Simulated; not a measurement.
# MgH₂O₂: absorption of a single sheet

A sheet of MgH₂O₂, a = 3.186 Å in the plane. Its cell was built from a single layer of CdH₂O₂, with all Cd replaced by Mg. The run used LDA, for independent particles, on a mesh of 15 × 15 × 1 k-points, with Gaussian lines of 0.08 eV full width, widened afterwards by a Gaussian of 0.20 eV. The curve is for a free sheet in a vacuum, with light falling on it at a right angle.

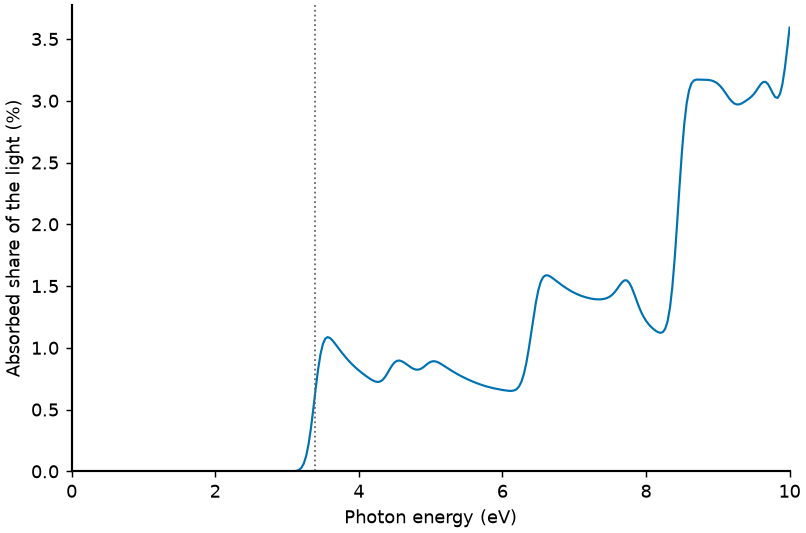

The dotted line marks the smallest vertical gap on the mesh, 3.39 eV. In the range drawn absorption is largest at the end of the plot, with 3.6 %. The first maximum lies at 3.6 eV with 1.1 %. At 4 eV it absorbs 0.8 %.

Weak waves in the curves can still stem from the k-mesh. The attraction between electron and hole, which binds excitons especially strongly in sheets, is left out. Local fields are left out too. LDA as a rule gives too small a gap, which the missing attraction, strong in sheets, offsets in part. Whether the sheet is stable in this form isn't tested.

Values given without a source come from calculations.

Cost of the run (SCF and optical response, LDA, MgH2O2, 5 atoms, k-mesh 10×10×1, cutoff 420 eV, dense mesh 15×15×1): 4.7 s of wall time on 4 threads of AMD EPYC 9R45 (Zen 5), shared host.
